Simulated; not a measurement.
# Relaxation around Co on the Mg site in MgF₂

Co on the Mg site in MgF₂, a crystal with space group P4₂/mnm: neutral, in a supercell of 72 atoms whose total spin moment was set to 1 μB. The atoms were relaxed with PBEsol.

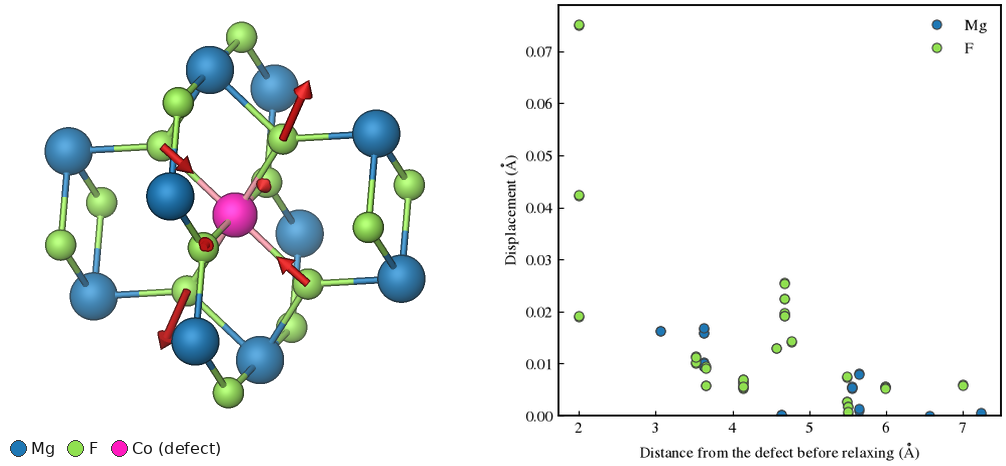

Left: the surroundings of the defect before relaxing, with arrows 20 times as long as the displacements. Right: how far each other atom moves.

The nearest neighbours of the Co atom are six F. Some of them move toward it and others away: F from 1.99–2.00 Å to 1.96–2.08 Å. The largest displacement of another atom is 0.08 Å; beyond 4.6 Å, half the shortest distance between a defect and its periodic image, no atom moves by more than 0.03 Å.

Run time: 5.1 min on 4 threads of Intel Xeon 6975P-C (Granite Rapids), shared host (relaxation of atoms, PBEsol, spin-polarised, Mg23CoF48, 72 atoms, k-mesh 1×1×1, cutoff 420 eV).
